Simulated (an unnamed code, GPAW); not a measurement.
**TiO2 (model structure) sheet: optical absorption**

Wanted: the polarisability per area and the absorbance of a TiO2 (model structure) sheet. The structure is a model built here, which may or may not match a known phase. The cell is first relaxed with the unnamed code.

Program: GPAW 26.7.0. Level of theory: DFT, PBE, plane-wave PAW (GPAW data sets), scalar-relativistic, RPA, optical limit. Results are calculated unless marked as measured.

## 1. Starting point

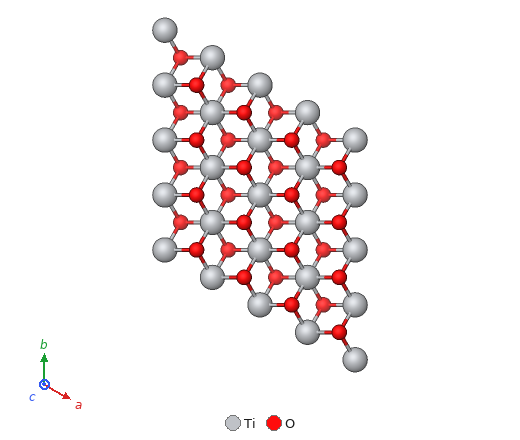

The cell as given, from above (titanium light grey, oxygen red). 4×4×1 cells are drawn. Some periodic images of atoms are drawn too.

The cell holds 3 atoms: 1 Ti and 2 O. Cell: a = 2.765 Å, b = 2.765 Å, c = 28.414 Å, α = 90.0°, β = 90.0°, γ = 120.0°. All S replaced by O in a single layer of TiS2. Vacuum lies along c. The height across the vacuum is the one that the program set for its solve, not the one typed.

## 2. Relaxation

The structure was built or cut out here, so it is relaxed before any spectrum is computed.

This step: DFT, PBE, plane-wave PAW, default files, scalar-relativistic, relaxation (unnamed code).

Contents of input.yaml:

```yaml
crystal:
  lattice:
    - [2.76464216, 0.0, 0.0]
    - [-1.38232108, 2.39425035, 0.0]
    - [0.0, 0.0, 18.8475]
  atoms:
    - { symbol: Ti, position: [0.0, 0.0, 0.5] }
    - { symbol: O, position: [0.33333333, 0.66666667, 0.43879176] }
    - { symbol: O, position: [0.66666667, 0.33333333, 0.56120824] }
  periodic: [true, true, false]
kpoints:
  mp_grid: { grid: [9, 9, 1] }
scf:
  occupations: { method: fermi_dirac, width: 0.05 }
hamiltonian:
  xc: pbe
output:
  forces: true
  stress: true
  write_density: true
  write_potential: true
  elf: true
  volumetric_format: npy
relax:
  f_tol: 0.02
  max_steps: 50
  cell: {}
```

Launch:

```sh
$ dft run input.yaml --threads 1 --pin off --max-ram 4096MiB --backend cpu --events-out ev --progress --plain --runs-dir out
```

Numbers of over 12 decimals in the logs are rounded to 6 here.

The program printed:

```text
Warning: crystal.periodic: the lattice vector that does not repeat stood 0.000° off the slab's normal, 18.848 Å along it as the deck builds it. The run solves the slab on a vector along the normal, 28.414 Å long, with every atom where it was (on the deck's vector they left 16.54 Å outside them, and the widest stretch free of ions among them is 1.15 Å). A fractional position that the run reports is one of the run's ce [...]
crystal.periodic: the lattice vector that does not repeat stood 0.000° off the slab's normal, 18.848 Å along it as the deck builds it. The run solves the slab on a vector along the normal, 28.414 Å long, with every atom where it was (on the deck's vector they left 16.54 Å outside them, and the widest stretch free of ions among them is 1.15 Å). A fractional position that the run reports is one of the run's cell, which [...]
Engine: dft, aarch64-unknown-linux-gnu
Pseudopotentials: kind: paw
Pseudopotential: Ti, paw, valence charge 12, recommended cutoff 420 eV (normal), Ti.paw
Pseudopotential: O, paw, valence charge 6, recommended cutoff 420 eV (normal), O.paw
Functional definition: PBE
  parameter kappa = 0.804
  parameter beta = 0.066725
  exchange = pbe_x(kappa = kappa, mu = beta*pi^2/3)
  correlation = pbe_c(beta = beta)
Crystal: 3 atoms, lattice volume = 188.082 Å³
Basis set: ecut = 420 eV, 3659 PW (Γ), exchange–correlation on 40×40×384 points (8 copies of the dense FFT grid, shifted against one another)
Bands: 16, of which v1, the nominal top of the filled ones, is band 12 counted from 1 (11 counted from 0)
Symmetry: 12 space group operations
Space group: P-3m1 (ITA 164), of the structure as read, at distance tolerance 5.7e-5 Å
k-points: 12 of 81
Non-local potential: Ti, projectors of the file, l = 0: 3, l = 1: 2, l = 2: 3, l = 3: 1
Non-local potential: O, projectors of the file, l = 0: 2, l = 1: 2, l = 2: 1
PAW form: soft (Blöchl's): semilocal exchange-correlation on the pseudo side does not see the compensation charge
PAW one-centre angular grid: Ti, 590 points (default); XC on 64 Gauss nodes
PAW one-centre angular grid: O, 110 points (default); XC on 64 Gauss nodes
Initial density: superposition of atomic densities (neutral atoms: chi_scale 0, normalization atom), corrected by the library's trained network
Initial wavefunctions: pseudopotential atomic-orbital guess
Functional: x = pbe(κ = 0.804, μ = 0.219515), c = pbe(β = 0.066725)
SCF iter   1: F=—  HF=-3637.476836 eV  |F-HF|=—  |Δ(HF+E_count)|=         —  Δρ=4.00e-3  dr2=3.47e-2  ethr=1.77e-3  ⟨swp⟩=12.1  Hψ=1721  notcnv=0
preconditioner: auto → none  [insulator: Δε(μ)=1.881 eV  Ē_g=10.126 eV  σ=0.050 eV  W_gap=1.00  n_scr=16 (ndim 8)  ℏωp=10.8 eV  f_vac=0.814  D(μ)=0.00/eV (n_scr^D=0)  ε∞_Penn≈2.1]
SCF iter   2: F=—  HF=-3637.493811 eV  |F-HF|=—  |Δ(HF+E_count)|=   1.70e-2  Δρ=7.47e-3  dr2=1.37e-1  ethr=1.45e-4  ⟨swp⟩=3.9  Hψ=611  notcnv=0
SCF iter   3: F=—  HF=-3637.472399 eV  |F-HF|=—  |Δ(HF+E_count)|=   2.14e-2  Δρ=6.79e-4  dr2=4.28e-4  ethr=1.45e-4  ⟨swp⟩=3.6  Hψ=412  notcnv=0
SCF iter   4: F=—  HF=-3637.472714 eV  |F-HF|=—  |Δ(HF+E_count)|=   3.16e-4  Δρ=1.83e-4  dr2=3.76e-5  ethr=1.79e-6  ⟨swp⟩=4.2  Hψ=483  notcnv=0
SCF iter   5: F=—  HF=-3637.472755 eV  |F-HF|=—  |Δ(HF+E_count)|=   4.03e-5  Δρ=5.42e-5  dr2=2.79e-6  ethr=1.57e-7  ⟨swp⟩=3.2  Hψ=418  notcnv=0
SCF iter   6: F=—  HF=-3637.472757 eV  |F-HF|=—  |Δ(HF+E_count)|=   2.46e-6  Δρ=2.12e-5  dr2=7.27e-7  ethr=1.16e-8  ⟨swp⟩=3.5  Hψ=448  notcnv=0
SCF iter   7: F=—  HF=-3637.472757 eV  |F-HF|=—  |Δ(HF+E_count)|=   3.06e-7  Δρ=9.57e-6  dr2=1.05e-7  ethr=3.03e-9  ⟨swp⟩=3.6  Hψ=431  notcnv=0
SCF iter   8: F=-3637.472757 eV  HF=-3637.472757 eV  |F-HF|=3.31e-9  |Δ(HF+E_count)|=   4.43e-8  Δρ=1.88e-6  dr2=3.91e-9  ethr=4.17e-10  ⟨swp⟩=14.8  Hψ=1748  notcnv=0
SCF 1 converged in 8 iterations: F = -3637.472757 eV  dr2 = 3.91e-9
  greatest PAW one-centre occupation: 0.999 electrons in one spin orbital (limit 2), on the Ti atom at site 0 (counted from 0), in its partial waves of l = 0
relax step   1: F+E_penalty+E_count = -3637.47275682 eV  Δ(F+E_penalty+E_count) = +0.000e0 eV  max|allowed force component| = 2.087e0 eV/Å  Δτ_max = 0.0000 Å  P = +15.157 N/m  Ω = 188.082 Å³  fix = [c, alpha, beta]  reactions: c +0.000 N/m  (8 SCF iters, dr2 threshold 1.00e-7 eV, accepted)
Crystal: 3 atoms, lattice volume = 206.754 Å³
Basis set: ecut = 420 eV, 4031 PW (Γ), exchange–correlation on 40×40×384 points (8 copies of the dense FFT grid, shifted against one another)
Initial density: handed on by an earlier stage of this run
Initial wavefunctions: those handed on with the density
iter 1 solved again at ethr=3.64e-4 eV; its pass at ethr=3.10e-3 eV (dr2=8.74e-2 eV) is discarded
SCF iter   1: F=—  HF=-3638.214849 eV  |F-HF|=—  |Δ(HF+E_count)|=         —  Δρ=6.28e-3  dr2=8.80e-2  ethr=3.64e-4  ⟨swp⟩=2.5  Hψ=2056  notcnv=0
preconditioner: auto → none  [insulator: Δε(μ)=2.885 eV  Ē_g=10.167 eV  σ=0.050 eV  W_gap=1.00  n_scr=16 (ndim 8)  ℏωp=10.3 eV  f_vac=0.825  D(μ)=0.00/eV (n_scr^D=0)  ε∞_Penn≈2.0]
SCF iter   2: F=—  HF=-3638.195260 eV  |F-HF|=—  |Δ(HF+E_count)|=   1.96e-2  Δρ=4.73e-3  dr2=4.34e-2  ethr=3.64e-4  ⟨swp⟩=2.9  Hψ=375  notcnv=0
SCF iter   3: F=—  HF=-3638.194306 eV  |F-HF|=—  |Δ(HF+E_count)|=   9.53e-4  Δρ=3.93e-3  dr2=3.78e-2  ethr=1.81e-4  ⟨swp⟩=3.2  Hψ=431  notcnv=0
SCF iter   4: F=—  HF=-3638.188278 eV  |F-HF|=—  |Δ(HF+E_count)|=   6.03e-3  Δρ=9.25e-4  dr2=9.61e-4  ethr=1.57e-4  ⟨swp⟩=2.5  Hψ=341  notcnv=0
SCF iter   5: F=—  HF=-3638.188380 eV  |F-HF|=—  |Δ(HF+E_count)|=   1.02e-4  Δρ=1.64e-4  dr2=1.90e-5  ethr=4.01e-6  ⟨swp⟩=3.2  Hψ=415  notcnv=0
SCF iter   6: F=—  HF=-3638.188461 eV  |F-HF|=—  |Δ(HF+E_count)|=   8.09e-5  Δρ=3.30e-5  dr2=8.34e-7  ethr=7.91e-8  ⟨swp⟩=3.1  Hψ=391  notcnv=0
SCF iter   7: F=-3638.188461 eV  HF=-3638.188461 eV  |F-HF|=6.65e-8  |Δ(HF+E_count)|=   4.34e-7  Δρ=1.17e-5  dr2=1.51e-7  ethr=1.25e-9  ⟨swp⟩=15.7  Hψ=1850  notcnv=0
SCF 2 converged in 7 iterations: F = -3638.188461 eV  dr2 = 1.51e-7
relax step   2: F+E_penalty+E_count = -3638.18846095 eV  Δ(F+E_penalty+E_count) = -7.157e-1 eV  max|allowed force component| = 3.888e-1 eV/Å  Δτ_max = 0.1326 Å  P = +5.188 N/m  Ω = 206.754 Å³  energy of the carried Pulay correction = -1.416e-2 eV  fix = [c, alpha, beta]  reactions: c +0.000 N/m  (7 SCF iters, dr2 threshold 3.00e-7 eV, accepted)
Crystal: 3 atoms, lattice volume = 215.029 Å³
Basis set: ecut = 420 eV, 4115 PW (Γ), exchange–correlation on 40×40×384 points (8 copies of the dense FFT grid, shifted against one another)
[...]
SCF iter   4: F=—  HF=-3638.254927 eV  |F-HF|=—  |Δ(HF+E_count)|=   6.86e-5  Δρ=2.66e-4  dr2=8.06e-5  ethr=3.22e-6  ⟨swp⟩=3.1  Hψ=394  notcnv=0
SCF iter   5: F=—  HF=-3638.254975 eV  |F-HF|=—  |Δ(HF+E_count)|=   4.73e-5  Δρ=9.78e-5  dr2=1.57e-5  ethr=3.36e-7  ⟨swp⟩=3.2  Hψ=423  notcnv=0
SCF iter   6: F=—  HF=-3638.254974 eV  |F-HF|=—  |Δ(HF+E_count)|=   5.70e-7  Δρ=3.01e-5  dr2=1.43e-6  ethr=6.56e-8  ⟨swp⟩=2.7  Hψ=297  notcnv=0
SCF iter   7: F=-3638.254974 eV  HF=-3638.254974 eV  |F-HF|=3.73e-9  |Δ(HF+E_count)|=   1.02e-7  Δρ=4.04e-6  dr2=1.08e-8  ethr=1.25e-9  ⟨swp⟩=15.2  Hψ=1857  notcnv=0
SCF 3 converged in 7 iterations: F = -3638.254974 eV  dr2 = 1.08e-8
relax step   3: F+E_penalty+E_count = -3638.25497408 eV  Δ(F+E_penalty+E_count) = -6.651e-2 eV  max|allowed force component| = 6.054e-2 eV/Å  Δτ_max = 0.0453 Å  P = +1.251 N/m  Ω = 215.029 Å³  energy of the carried Pulay correction = -2.001e-2 eV  fix = [c, alpha, beta]  reactions: c +0.000 N/m  (7 SCF iters, dr2 threshold 3.00e-7 eV, accepted)
[...]
relax step   4: F+E_penalty+E_count = -3638.25618185 eV  Δ(F+E_penalty+E_count) = -1.208e-3 eV  max|allowed force component| = 3.218e-2 eV/Å  Δτ_max = 0.0035 Å  P = +0.199 N/m  Ω = 216.735 Å³  energy of the carried Pulay correction = -2.119e-2 eV  fix = [c, alpha, beta]  reactions: c +0.000 N/m  (5 SCF iters, dr2 threshold 3.00e-7 eV, accepted)
[...]
relax step   5: F+E_penalty+E_count = -3638.25611807 eV  Δ(F+E_penalty+E_count) = +6.378e-5 eV  max|allowed force component| = 2.030e-3 eV/Å  Δτ_max = 0.0009 Å  P = +0.004 N/m  Ω = 216.940 Å³  energy of the carried Pulay correction = -2.133e-2 eV  fix = [c, alpha, beta]  reactions: c +0.000 N/m  (5 SCF iters, dr2 threshold 6.56e-8 eV, accepted)
[...]
relax step   6: F+E_penalty+E_count = -3638.31387255 eV  Δ(F+E_penalty+E_count) = -5.775e-2 eV  max|allowed force component| = 1.524e-3 eV/Å  Δτ_max = 0.0000 Å  P = +1.407 N/m  Ω = 216.940 Å³  fix = [c, alpha, beta]  reactions: c +0.000 N/m  stress off target by 1.41e0 N/m on what of the cell is left free  SCF on the basis re-selected at this cell (its energy is not comparable with the rows above)  (9 SCF iters)
[...]
relax step   7: F+E_penalty+E_count = -3638.31646480 eV  Δ(F+E_penalty+E_count) = -2.592e-3 eV  max|allowed force component| = 5.939e-4 eV/Å  Δτ_max = 0.0070 Å  P = +0.210 N/m  Ω = 219.425 Å³  energy of the carried Pulay correction = -1.779e-3 eV  fix = [c, alpha, beta]  reactions: c +0.000 N/m  (6 SCF iters, dr2 threshold 3.00e-7 eV, accepted)
[...]
relax step   8: F+E_penalty+E_count = -3638.31622390 eV  Δ(F+E_penalty+E_count) = +2.409e-4 eV  max|allowed force component| = 2.630e-3 eV/Å  Δτ_max = 0.0011 Å  P = -0.010 N/m  Ω = 219.877 Å³  energy of the carried Pulay correction = -2.121e-3 eV  fix = [c, alpha, beta]  reactions: c -0.000 N/m  (4 SCF iters, dr2 threshold 7.30e-8 eV, accepted)
iter 1 solved again at ethr=5.64e-8 eV; its pass at ethr=3.10e-3 eV (dr2=1.35e-5 eV) is discarded
SCF iter   1: F=—  HF=-3638.317526 eV  |F-HF|=—  |Δ(HF+E_count)|=         —  Δρ=7.09e-5  dr2=1.11e-6  ethr=5.64e-8  ⟨swp⟩=6.8  Hψ=2479  notcnv=0
preconditioner: auto → none  [insulator: Δε(μ)=2.754 eV  Ē_g=9.940 eV  σ=0.050 eV  W_gap=1.00  n_scr=16 (ndim 8)  ℏωp=10.0 eV  f_vac=0.823  D(μ)=0.00/eV (n_scr^D=0)  ε∞_Penn≈2.0]
SCF iter   2: F=—  HF=-3638.318034 eV  |F-HF|=—  |Δ(HF+E_count)|=   5.08e-4  Δρ=3.76e-5  dr2=1.18e-6  ethr=4.63e-9  ⟨swp⟩=3.0  Hψ=368  notcnv=0
SCF iter   3: F=—  HF=-3638.318180 eV  |F-HF|=—  |Δ(HF+E_count)|=   1.46e-4  Δρ=2.99e-5  dr2=1.15e-6  ethr=4.63e-9  ⟨swp⟩=2.9  Hψ=351  notcnv=0
SCF iter   4: F=—  HF=-3638.318309 eV  |F-HF|=—  |Δ(HF+E_count)|=   1.29e-4  Δρ=4.46e-6  dr2=5.89e-9  ethr=4.63e-9  ⟨swp⟩=2.6  Hψ=301  notcnv=0
SCF iter   5: F=—  HF=-3638.318326 eV  |F-HF|=—  |Δ(HF+E_count)|=   1.68e-5  Δρ=1.39e-6  dr2=2.00e-9  ethr=2.45e-11  ⟨swp⟩=3.9  Hψ=467  notcnv=0
SCF iter   6: F=—  HF=-3638.318326 eV  |F-HF|=—  |Δ(HF+E_count)|=   2.90e-7  Δρ=4.90e-7  dr2=1.34e-10  ethr=8.33e-12  ⟨swp⟩=3.0  Hψ=346  notcnv=0
SCF iter   7: F=-3638.318326 eV  HF=-3638.318326 eV  |F-HF|=4.10e-9  |Δ(HF+E_count)|=   2.74e-7  Δρ=6.38e-8  dr2=5.59e-12  ethr=1.00e-12  ⟨swp⟩=11.0  Hψ=1571  notcnv=0
SCF 9 converged in 7 iterations: F = -3638.318326 eV  dr2 = 5.59e-12
relax step   9: F+E_penalty+E_count = -3638.31832613 eV  Δ(F+E_penalty+E_count) = -2.102e-3 eV  max|allowed force component| = 2.642e-3 eV/Å  Δτ_max = 0.0000 Å  P = +0.008 N/m  Ω = 219.877 Å³  fix = [c, alpha, beta]  reactions: c +0.000 N/m  stress off target by 7.95e-3 N/m on what of the cell is left free  SCF on the basis re-selected at this cell (its energy is not comparable with the rows above)  (7 SCF iters)
basis re-selected at this cell: Δ(F+E_penalty+E_count) = -2.102e-3 eV, ΔP = +0.017 N/m vs the last step (what re-selecting the basis moved, of the pressure what is left beyond the Pulay correction that the steps carried, after the strain that the cell walked since its last selection, with what the two solves' SCF thresholds leave and, on support functions, any second-order correction that the steps lacked; it is no m [...]
WARN: The output density's exchange-correlation potential varies sharply where the density is thin. Do not read a vacuum level from v_tot or v_xc, or from such a field of the output density. On a cell that repeats whose density bears no net charge and no dipole along the vacuum's axis use v_es (v_loc + v_h of the components); under efield.dipole_correction with no amplitude use v_es + v_field, which holds any externa [...]
SCF converged after 7 iterations
Free energy (F): -3638.318326 eV
Harris-Foulkes:  -3638.318326 eV  (|F-HF|=4.10e-9)
Internal energy: -3638.318326 eV  (E = F + TS)
E sigma→0 (E₀):  -3638.318326 eV
Fermi energy:    -6.904794 eV
--- Per-component energies (eV) ---
  E_band       = -598.003086
  E_kinetic    = 622.117203
  E_local      = -42967.317555  (includes V_loc(G=0)·N_el)
  E_nonlocal   = 98.327652
  E_hartree    = 21099.033159
  E_xc         = -246.084056
  E_vxc        = -311.593203  (∫ρ·V_xc dr)
  E_paw        = -1360.703477  (= ΣΔE_a)
  E_vpaw       = -237.608712  (= ΣTr[D̂ρ^β])
  E_aug_tail   = 0.005133  (compensation charges beyond the density's cutoff)
  E_ewald      = 19116.303615
  E_smearing   = -0.000000  (= −TS)
  E_closure    = -0.000000  (closes the sum)
  Σ components = -3638.318326   (vs F -3638.318326, Δ=0.00e0)
--- Forces (eV/Å), atoms counted from 1 ---
  atom   1  Ti     0.00000000     0.00000000     0.00000000
  atom   2  O      0.00000000    -0.00000000     0.00264244
  atom   3  O      0.00000000     0.00000000    -0.00264244
  max |Σ_I F_I| component: 3.70e-17 eV/Å
--- 2D stress c σ (N/m, compression-positive) ---
        0.007948       0.000000      -0.000000
        0.000000       0.007948       0.000000
       -0.000000       0.000000       0.000000
  P = ½ c Tr σ = 0.0079 N/m
--- Band table (eV; the first three rows and the last of 12) ---
  k-point 0: bands = [... 8 lower, -11.9081, -8.9360, -8.4718, -8.4718, -5.5810, -5.5810, -3.8752, -1.3990]
  k-point 1: bands = [... 8 lower, -11.7560, -9.0834, -8.7291, -8.6722, -5.4238, -5.3041, -3.9248, -1.7977]
  k-point 2: bands = [... 8 lower, -11.3517, -10.1375, -9.1908, -8.3501, -5.2238, -4.8254, -4.0959, -2.3114]
  k-point 11: bands = [... 8 lower, -11.0604, -9.7225, -9.7225, -9.3609, -5.3714, -4.3064, -4.3064, -2.0044]
--- Relaxed structure (7 steps of the walk, 7 accepted, 2 SCFs on fresh bases) ---
  F+E_penalty+E_count = -3638.31832613 eV   max|allowed force component| = 2.642e-3 eV/Å   (the final SCF, on the basis selected at the relaxed cell)
  cell:  # Å, volume = 219.8765 Å³
    - [2.989195, 0.0, 0]
    - [-1.494597, 2.588719, 0]
    - [0, 0, 28.414489]
  atoms:
    - { symbol: Ti, position: [0, 0, 0.331653] }
    - { symbol: O, position: [0.333333, 0.666667, 0.297690] }
    - { symbol: O, position: [0.666667, 0.333333, 0.365616] }
```

Elapsed: 21 s, on 1 thread of Arm Neoverse V2, shared host; peak memory 0.42 GiB.

With the open boundary the program solves in a cell lengthened to 28.4 Å along the normal; volumes below are of that cell.

Relaxation path:

```tsv
step	energy less that of the first step (eV)	largest force component (eV/Å)	volume (Å³)
1	0.0000	2.0872	188.08
2	-0.7157	0.3888	206.75
3	-0.7822	0.0605	215.03
4	-0.7834	0.0322	216.73
5	-0.7834	0.0020	216.94
6*	-0.8411	0.0015	216.94
7	-0.8437	0.0006	219.42
8	-0.8435	0.0026	219.88
9*	-0.8456	0.0026	219.88
```

Relaxation steps marked * repeat the geometry before them on a plane-wave basis chosen anew for their cell, so energy and pressure can jump there.

The run keeps the 12 symmetry operations that it works with, so distortions that break them were not tested.

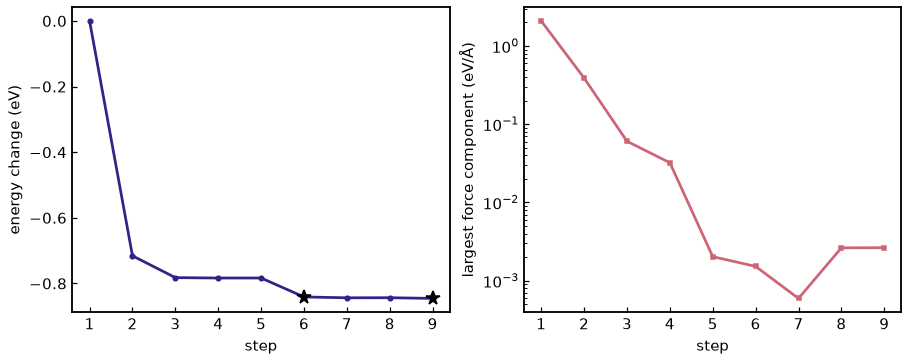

Energy and largest force along the relaxation. Stars mark steps on a basis chosen anew.

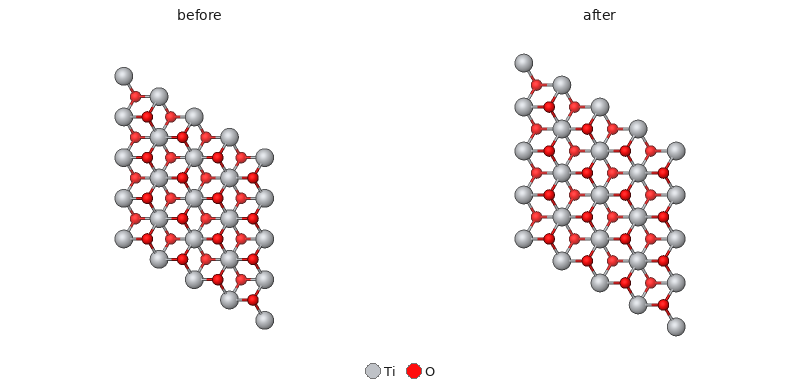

The structure before and after the relaxation, drawn at the same scale.

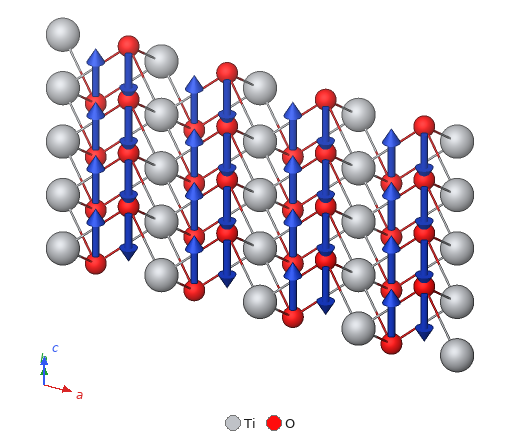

Displacements in the relaxation, exaggerated, measured against the changing cell; the longest in the cell stands for 0.19 Å. 4×4×1 cells are drawn. Some periodic images of atoms are drawn too.

```tsv
cell as run	before	after	change
a (Å)	2.765	2.989	+8.1 %
b (Å)	2.765	2.989	+8.1 %
```

The atoms that moved most (Å, along periodic axes as changes of fractional coordinates times the final cell, across vacuum about the mean position):

```tsv
atom	dx	dy	dz	length
O3	0.000	0.000	-0.189	0.189
O2	0.000	0.000	0.189	0.189
```

The relaxed structure:

```
Ti O
1.0
     2.98919    0.00000    0.00000
    -1.49460    2.58872    0.00000
     0.00000    0.00000   28.41449
Ti O
1 2
Direct
  0.00000 0.00000 0.33165
  0.33333 0.66667 0.29769
  0.66667 0.33333 0.36562
```

The relaxation ends with a largest force component of 0.0026 eV/Å.

(Part 1 of 2 ends here.)

[Machine, clock and banner lines and Python warnings are left out of the logs.]

[Logs are printed without paths, hosts, clocks, repeated set-up lines and the standing remarks that a program may print on its own settings, such as how far it seeks lower states.]

[Hosts, paths, dates, database ids (printed as entryN), source tags and the programs' standing remarks are cut or masked in the printed files.]
